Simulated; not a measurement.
# Formation energy of V_O in AlBO₃

An O vacancy (V_O) in AlBO₃ (R3̄c), in a supercell of 80 atoms. The total energies were computed with PBEsol. Formation energies are given with chemical potentials of the pure elements. For O this is the O-rich limit, where the defect costs the most; other conditions shift all charge states alike. The solid line is the lowest formation energy, dotted lines continue each charge state, and the slope is the charge.

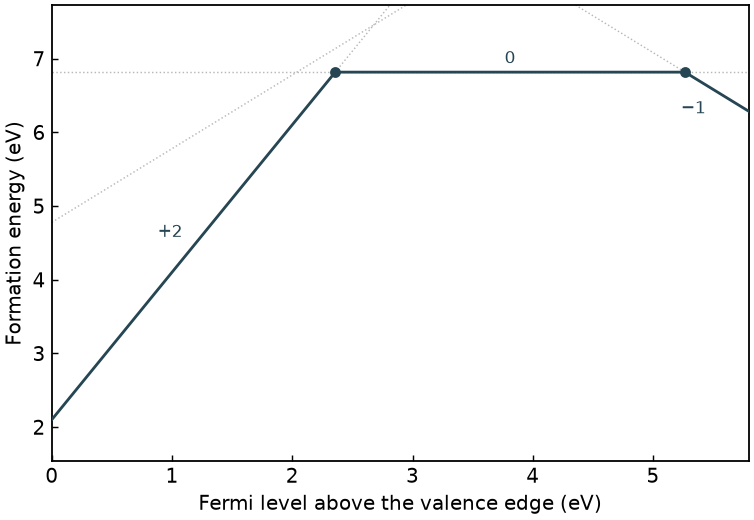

**Which charge state is the lowest with the Fermi level 3.5 eV above the valence edge, and what does the defect cost there?** 0, at 6.82 eV.

**Where is the level ε(0/−1)?** 5.27 eV above the valence edge, which is 0.53 eV below the conduction edge.

**Does it act as a donor or an acceptor when the Fermi level is in the middle of the gap?** Neither: it is neutral there.

Charge states from +2 to −1 were run. The corrections for finite cell size reach 0.60 eV. PBEsol gives a gap of 5.80 eV, probably less than the measured one, and it can misplace deep levels by an eV or more. Whether AlBO₃ takes this structure at room conditions isn't tested here.

Wall times in the study that this comes from, which may hold more runs than are used here, all on 4 threads of Arm Neoverse V1, shared host:

| run | level | formula | atoms | charge | k-mesh | cutoff | runs | wall time |
| --- | --- | --- | --- | --- | --- | --- | --- | --- |
| relaxation of atoms | PBEsol, spin-polarised | Al16B16O47 | 79 | -1 | 1×1×1 | 420 eV | 1 | 2 min |
| relaxation of atoms | PBEsol | Al16B16O47 | 79 | 0 | 1×1×1 | 420 eV | 1 | 39 s |
| relaxation of atoms | PBEsol, spin-polarised | Al16B16O47 | 79 | +1 | 1×1×1 | 420 eV | 1 | 1.7 min |
| relaxation of atoms | PBEsol | Al16B16O47 | 79 | +2 | 1×1×1 | 420 eV | 1 | 2.6 min |
| relaxation of atoms and bands | PBEsol | AlBO3 | 10 | 0 | 2×2×2 | 420 eV | 1 | 2.9 s |
| SCF and fields at the nuclei, from a saved state | PBEsol, spin-polarised | Al16B16O47 | 79 | -1 | 2×2×2 | 420 eV | 1 | 2.3 min |
| SCF, from a saved state | PBEsol | Al16B16O47 | 79 | 0 | 2×2×2 | 420 eV | 4 | 46 to 64 s each |
| SCF and fields at the nuclei, from a saved state | PBEsol, spin-polarised | Al16B16O47 | 79 | +1 | 2×2×2 | 420 eV | 1 | 2.2 min |
| SCF, from a saved state | PBEsol | Al16B16O47 | 79 | +2 | 2×2×2 | 420 eV | 1 | 59 s |
| SCF and bands | PBEsol | AlBO3 | 10 | 0 | 4×4×4 | 420 eV | 1 | 2.7 s |
| place-levels (post-processing) | PBEsol | Al16B16O47 | 79 | 0 | – | – | 1 | 0.52 s |

Each time is that of one step. Some steps read the files of earlier runs, which need not all be listed here.
